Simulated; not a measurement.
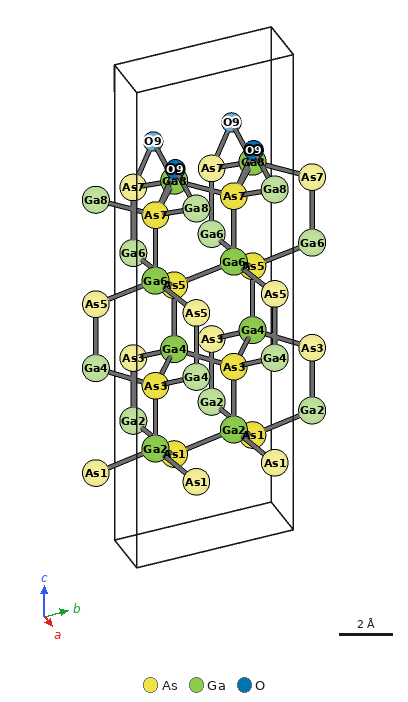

Fig. 1: The structure as given in the input (ball-and-stick view of the 1 × 2 repeat of the cell, with the vacuum cut short, seen slightly off an axis; neighbours outside the cell are drawn fainter; atoms are numbered from 1 in the order of the input). An atom can appear more than once, as a periodic image.

# Ga$_{4}$As$_{4}$O: geometry relaxation (part 1 of 3)

System: Ga$_{4}$As$_{4}$O (slab, 9 atoms in the cell).
Method: DFT PBE, scalar-relativistic, plane waves, PAW, PAW set soft_1, spin-polarised.

The structure derives from a Materials Project entry. The input holds or restrains some coordinates. Forces given for the steps count only the free coordinates. Figures and captions count atoms from 1; the log counts them from 0 in places.

## Input file
```yaml
crystal:
  lattice:
    - [4.0495347693, 0.0, 0.0]
    - [-2.0247673847, 3.5069999838, 0.0]
    - [0.0, 0.0, 26.3769492746]
  atoms:
    - { symbol: As, position: [0.3333333333, 0.6666666667, 0.1516475601] }
    - { symbol: Ga, position: [0.6666666667, 0.3333333333, 0.1834795374] }
    - { symbol: As, position: [0.6666666667, 0.3333333333, 0.2781491155] }
    - { symbol: Ga, position: [0.3333333333, 0.6666666667, 0.3099810927] }
    - { symbol: As, position: [0.3333333333, 0.6666666667, 0.4064123605] }
    - { symbol: Ga, position: [0.6666666667, 0.3333333333, 0.4367072898] }
    - { symbol: As, position: [0.6666666667, 0.3333333333, 0.5355940981] }
    - { symbol: Ga, position: [0.3333333333, 0.6666666667, 0.5640132648] }
    - { symbol: O, position: [0.7777777778, 1.5555555556, 0.6031902579], spin: 2.0 }
basis:
  ecutwfc: 420
kpoints:
  mp_grid: { grid: [9, 9, 1] }
hamiltonian:
  xc: pbe
  pseudopotentials: { kind: paw, paw: { folder: soft_1 } }
scf:
  occupations: { method: gaussian, width: 0.05 }
output:
  forces: true
  eigenvalues: true
  populations: true
  write_density: true
  write_potential: true
  elf: true
  volumetric_format: npy
magnetization:
  spin_polarized: true
relax:
  adjacent_minimum: "off"
  f_tol: 0.025
  max_steps: 16
  constraints: [{ sites: [0, 1, 2, 3, 4, 5, 6, 7] }, { sites: [8], fix: xy }]
efield:
  axis: 3
  dipole_correction: true
  ramp_width: 0.04
```

Launch command:
```bash
dft run input.yaml --threads 4 --pin off --max-ram 12288MiB --backend cpu --events-out ev --progress --plain --runs-dir out
```

## What the program printed
```
Engine: dft, aarch64-unknown-linux-gnu
Pseudopotentials: kind: paw
Pseudopotential: As, paw, valence charge 15, recommended cutoff 420 eV (normal), [file]
Pseudopotential: Ga, paw, valence charge 13, recommended cutoff 420 eV (normal), [file]
Pseudopotential: O, paw, valence charge 6, recommended cutoff 420 eV (normal), [file]
Functional definition: PBE
  parameter kappa = 0.804
  parameter beta = 0.06672455060314922
  exchange = pbe_x(kappa = kappa, mu = beta*pi^2/3)
  correlation = pbe_c(beta = beta)
Crystal: 9 atoms, lattice volume = 374.598 Å³
Basis set: ecut = 420 eV, 7313 PW (Γ), exchange–correlation on 60×60×360 points (8 copies of the dense FFT grid, shifted against one another)
Bands: 72, of which v1, the nominal top of the filled ones, is band 59 counted from 1 (58 counted from 0)
Symmetry: 2 space group operations
k-points: 25 of 81 (time reversal used)
Non-local potential: As, projectors of the file, l = 0: 2, l = 1: 2, l = 2: 3, l = 3: 1
Non-local potential: Ga, projectors of the file, l = 0: 2, l = 1: 2, l = 2: 3, l = 3: 1
Non-local potential: O, projectors of the file, l = 0: 2, l = 1: 2, l = 2: 1
PAW form: soft (Blöchl's): semilocal exchange-correlation on the pseudo side does not see the compensation charge
PAW one-centre angular grid: As, 590 points (default); XC on 64 Gauss nodes
PAW one-centre angular grid: Ga, 590 points (default); XC on 64 Gauss nodes
PAW one-centre angular grid: O, 110 points (default); XC on 64 Gauss nodes
Initial density: superposition of atomic densities (neutral atoms: chi_scale 0, normalization atom)
Starting moments: Σ|m| = 2 μB on 1 of 9 sites
Initial wavefunctions: pseudopotential atomic-orbital guess
Functional: x = pbe(κ = 0.804, μ = 0.2195149727645171), c = pbe(β = 0.06672455060314922)
SCF iter   1: F=—  HF=-35123.603659 eV  |F-HF|=—  |Δ(HF+E_count)|=         —  Δρ=4.56e-2 (↑1.58e-2 ↓4.56e-2)  dr2=1.41e1  dr2_m=2.27e0  M=0.207 μB ∫|m|=0.592 μB  β_m=0.30  ethr=3.10e-3  p=-0.000 e·Å  D=-6.06e-8 V/Å  ΔV_dip=0.00 eV  dr2_dipole=8.09e-1  V_vac-E_F(+/−)=6.45/6.45 eV  ⟨swp⟩=6.9  Hψ=14743  notcnv=0  defer=25
efield: sawtooth ramp at fractional position 0.8574 (placed from the atoms, in the widest stretch of the axis that holds none; the zero of the levels goes with the place), width 0.0400; the density the first Hamiltonian is built on has a dipole p = -0.000 e·Å; the dipole correction subtracts the counter field D = -6.06e-8 V/Å, which shifts the + side's vacuum level by +0.00 eV against the − side's; the planar-averaged density in the ramp window peaks in size at 1.4e-6 e/Å³
preconditioner: auto → LDOS  [metal: Δε(μ)=0.023 eV  Ē_g=13.845 eV  σ=0.050 eV  W_gap=0.24  n_scr=84 (ndim 8)  ℏωp=16.9 eV  f_vac=0.452  D(μ)=2.96/eV (n_scr^D=10)]
spin=Collinear: LDOS preconditioning applied to the charge; magnetization (m = ρ↑ − ρ↓) channel mixes plain (no charge-response kernel on spin).
SCF iter   2: F=—  HF=-35122.725817 eV  |F-HF|=—  |Δ(HF+E_count)|=   8.78e-1  Δρ=2.78e-2 (↑1.31e-2 ↓2.78e-2)  dr2=4.99e0  dr2_m=1.08e0  M=0.227 μB ∫|m|=0.584 μB  β_m=0.30  ethr=3.10e-3  p=0.012 e·Å  D=5.69e-3 V/Å  ΔV_dip=-0.15 eV  dr2_dipole=3.42e-1  V_vac-E_F(+/−)=6.23/6.38 eV  ⟨swp⟩=2.2  Hψ=5708  notcnv=0  defer=335  κ⁻¹=1.0e0(r=1)
SCF iter   3: F=—  HF=-35122.480741 eV  |F-HF|=—  |Δ(HF+E_count)|=   2.45e-1  Δρ=1.71e-2 (↑1.71e-2 ↓8.13e-3)  dr2=1.15e0  dr2_m=4.75e-1  M=0.254 μB ∫|m|=0.653 μB  β_m=0.30  ethr=3.10e-3  p=0.007 e·Å  D=3.38e-3 V/Å  ΔV_dip=-0.09 eV  dr2_dipole=5.76e-1  V_vac-E_F(+/−)=6.08/6.17 eV  ⟨swp⟩=3.0  Hψ=6036  notcnv=0  defer=330  κ⁻¹=3.9e-2(r=2)
SCF iter   4: F=—  HF=-35122.584684 eV  |F-HF|=—  |Δ(HF+E_count)|=   1.04e-1  Δρ=1.50e-2 (↑1.50e-2 ↓6.49e-3)  dr2=8.38e-1  dr2_m=3.21e-1  M=0.170 μB ∫|m|=0.568 μB  β_m=0.30  ethr=9.78e-4  p=0.015 e·Å  D=7.31e-3 V/Å  ΔV_dip=-0.19 eV  dr2_dipole=3.12e-1  V_vac-E_F(+/−)=6.00/6.19 eV  ⟨swp⟩=1.5  Hψ=4143  notcnv=0  defer=317  κ⁻¹=8.7e-4(r=3)
SCF iter   5: F=—  HF=-35122.606812 eV  |F-HF|=—  |Δ(HF+E_count)|=   2.21e-2  Δρ=8.59e-3 (↑8.59e-3 ↓8.41e-3)  dr2=1.30e-1  dr2_m=2.33e-1  M=0.061 μB ∫|m|=0.508 μB  β_m=0.30  ethr=7.10e-4  p=0.027 e·Å  D=1.28e-2 V/Å  ΔV_dip=-0.34 eV  dr2_dipole=1.79e-2  V_vac-E_F(+/−)=5.81/6.14 eV  ⟨swp⟩=2.0  Hψ=4833  notcnv=0  defer=318  κ⁻¹=2.2e-4(r=4)
SCF iter   6: F=—  HF=-35122.644358 eV  |F-HF|=—  |Δ(HF+E_count)|=   3.75e-2  Δρ=6.72e-3 (↑6.72e-3 ↓6.34e-3)  dr2=1.87e-2  dr2_m=1.44e-1  M=0.010 μB ∫|m|=0.486 μB  β_m=0.30  ethr=1.10e-4  p=0.002 e·Å  D=8.95e-4 V/Å  ΔV_dip=-0.02 eV  dr2_dipole=1.16e-2  V_vac-E_F(+/−)=6.01/6.03 eV  ⟨swp⟩=2.0  Hψ=4552  notcnv=0  defer=327  κ⁻¹=6.1e-5(r=5)
SCF iter   7: F=—  HF=-35122.672778 eV  |F-HF|=—  |Δ(HF+E_count)|=   2.84e-2  Δρ=5.64e-3 (↑4.89e-3 ↓5.64e-3)  dr2=5.84e-3  dr2_m=9.46e-2  M=-0.032 μB ∫|m|=0.455 μB  β_m=0.30  ethr=1.58e-5  p=-0.015 e·Å  D=-7.44e-3 V/Å  ΔV_dip=0.20 eV  dr2_dipole=2.98e-3  V_vac-E_F(+/−)=6.16/5.97 eV  ⟨swp⟩=2.0  Hψ=5155  notcnv=0  defer=330  κ⁻¹=4.4e-5(r=6)
SCF iter   8: F=—  HF=-35122.691731 eV  |F-HF|=—  |Δ(HF+E_count)|=   1.90e-2  Δρ=4.31e-3 (↑4.31e-3 ↓4.21e-3)  dr2=9.09e-4  dr2_m=6.22e-2  M=-0.066 μB ∫|m|=0.431 μB  β_m=0.30  ethr=4.95e-6  p=-0.024 e·Å  D=-1.17e-2 V/Å  ΔV_dip=0.31 eV  dr2_dipole=5.70e-5  V_vac-E_F(+/−)=6.22/5.91 eV  ⟨swp⟩=2.0  Hψ=5283  notcnv=0  defer=330
Mixer restart at iter 8: flushing history
spin-set hold released at iteration 8 (site moments contracting): the magnetisation degrees of freedom join the quasi-Newton model from the next iteration; the mixer history was flushed
SCF iter   9: F=—  HF=-35122.703901 eV  |F-HF|=—  |Δ(HF+E_count)|=   1.22e-2  Δρ=3.52e-3 (↑3.44e-3 ↓3.52e-3)  dr2=1.21e-3  dr2_m=4.16e-2  M=-0.097 μB ∫|m|=0.414 μB  β_m=0.57  ethr=7.70e-7  p=-0.025 e·Å  D=-1.23e-2 V/Å  ΔV_dip=0.32 eV  dr2_dipole=1.19e-3  V_vac-E_F(+/−)=6.21/5.89 eV  ⟨swp⟩=2.2  Hψ=5298  notcnv=0  defer=330
density mixer auto → msr1: a metal under ldos (density of states about μ 0.63 of a free-electron gas's, 84 screened modes)
SCF iter  10: F=—  HF=-35122.727125 eV  |F-HF|=—  |Δ(HF+E_count)|=   2.32e-2  Δρ=9.67e-4 (↑9.67e-4 ↓8.80e-4)  dr2=4.71e-3  dr2_m=2.87e-3  M=-0.178 μB ∫|m|=0.342 μB  β_m=0.82  ethr=7.70e-7  p=-0.032 e·Å  D=-1.54e-2 V/Å  ΔV_dip=0.41 eV  dr2_dipole=3.82e-3  V_vac-E_F(+/−)=6.22/5.81 eV  ⟨swp⟩=3.0  Hψ=7605  notcnv=0  defer=330
SCF iter  11: F=—  HF=-35122.729229 eV  |F-HF|=—  |Δ(HF+E_count)|=   2.10e-3  Δρ=4.47e-4 (↑2.32e-4 ↓4.47e-4)  dr2=1.76e-3  dr2_m=6.75e-5  M=-0.184 μB ∫|m|=0.303 μB  β_m=0.66  ethr=7.70e-7  p=-0.035 e·Å  D=-1.69e-2 V/Å  ΔV_dip=0.45 eV  dr2_dipole=1.98e-6  V_vac-E_F(+/−)=6.22/5.77 eV  ⟨swp⟩=2.5  Hψ=5645  notcnv=0  defer=330
SCF iter  12: F=—  HF=-35122.728898 eV  |F-HF|=—  |Δ(HF+E_count)|=   3.31e-4  Δρ=9.08e-5 (↑9.08e-5 ↓6.08e-5)  dr2=2.79e-4  dr2_m=1.47e-5  M=-0.184 μB ∫|m|=0.297 μB  β_m=0.68  ethr=7.70e-7  p=-0.036 e·Å  D=-1.73e-2 V/Å  ΔV_dip=0.46 eV  dr2_dipole=1.63e-4  V_vac-E_F(+/−)=6.22/5.77 eV  ⟨swp⟩=2.0  Hψ=5357  notcnv=0  defer=331
SCF iter  13: F=—  HF=-35122.728904 eV  |F-HF|=—  |Δ(HF+E_count)|=   5.11e-6  Δρ=6.16e-5 (↑6.16e-5 ↓4.15e-5)  dr2=7.14e-5  dr2_m=7.94e-6  M=-0.185 μB ∫|m|=0.294 μB  β_m=0.84  ethr=2.36e-7  p=-0.036 e·Å  D=-1.73e-2 V/Å  ΔV_dip=0.46 eV  dr2_dipole=4.11e-5  V_vac-E_F(+/−)=6.22/5.77 eV  ⟨swp⟩=2.0  Hψ=3563  notcnv=0  defer=331
SCF iter  14: F=—  HF=-35122.728916 eV  |F-HF|=—  |Δ(HF+E_count)|=   1.26e-5  Δρ=4.03e-5 (↑4.03e-5 ↓2.97e-5)  dr2=3.55e-5  dr2_m=3.47e-6  M=-0.184 μB ∫|m|=0.291 μB  β_m=0.92  ethr=6.05e-8  p=-0.036 e·Å  D=-1.73e-2 V/Å  ΔV_dip=0.46 eV  dr2_dipole=2.05e-5  V_vac-E_F(+/−)=6.22/5.77 eV  ⟨swp⟩=2.0  Hψ=5083  notcnv=0  defer=331
SCF iter  15: F=—  HF=-35122.728923 eV  |F-HF|=—  |Δ(HF+E_count)|=   6.87e-6  Δρ=1.31e-5 (↑1.31e-5 ↓8.65e-6)  dr2=1.68e-6  dr2_m=1.81e-7  M=-0.184 μB ∫|m|=0.286 μB  β_m=0.83  ethr=1.32e-8  p=-0.036 e·Å  D=-1.73e-2 V/Å  ΔV_dip=0.46 eV  dr2_dipole=2.92e-7  V_vac-E_F(+/−)=6.22/5.77 eV  ⟨swp⟩=17.4  Hψ=32059  notcnv=0
SCF iter  16: F=—  HF=-35122.728923 eV  |F-HF|=—  |Δ(HF+E_count)|=   2.23e-7  Δρ=6.12e-6 (↑6.12e-6 ↓3.82e-6)  dr2=1.15e-6  dr2_m=5.11e-8  M=-0.184 μB ∫|m|=0.285 μB  β_m=0.78  ethr=1.43e-9  p=-0.036 e·Å  D=-1.73e-2 V/Å  ΔV_dip=0.46 eV  dr2_dipole=8.05e-7  V_vac-E_F(+/−)=6.22/5.77 eV  ⟨swp⟩=11.1  Hψ=26488  notcnv=0
SCF iter  17: F=-35122.728923 eV  HF=-35122.728923 eV  |F-HF|=5.78e-7  |Δ(HF+E_count)|=   1.04e-7  Δρ=3.09e-6 (↑3.09e-6 ↓2.02e-6)  dr2=3.82e-7  dr2_m=9.12e-9  M=-0.184 μB ∫|m|=0.285 μB  ethr=9.78e-10  p=-0.036 e·Å  D=-1.73e-2 V/Å  ΔV_dip=0.46 eV  dr2_dipole=2.25e-7  V_vac-E_F(+/−)=6.22/5.77 eV  ⟨swp⟩=10.8  Hψ=25430  notcnv=0
SCF 1 converged in 17 iterations: F = -35122.728923 eV  dr2 = 3.82e-7
  greatest PAW one-centre occupation: 0.999 electrons in one spin orbital (limit 2), on the As atom at site 6 (counted from 0), in its partial waves of l = 2
relax step   1: F+E_penalty+E_count = -35122.72892279 eV  Δ(F+E_penalty+E_count) = +0.000e0 eV  max|allowed force component| = 1.362e0 eV/Å  Δτ_max = 0.0000 Å  (17 SCF iters, dr2 threshold 1.56e-5 eV, accepted)
Initial density: handed on by an earlier stage of this run
Starting moments: Σ|m| = 2 μB on 1 of 9 sites; this step starts from the density that it was given
Initial wavefunctions: those handed on with the density
iter 1 solved again at ethr=4.34e-5 eV; its pass at ethr=3.10e-3 eV (dr2=5.12e-2 eV) is discarded
```

Timing: the PBE relaxation behind this (9 atoms in its input) took 5.6 min of wall time on 4 threads of Arm Neoverse V2, with a peak memory of 1.6 GiB. The host was shared, so the time is rough. The program was a development build.
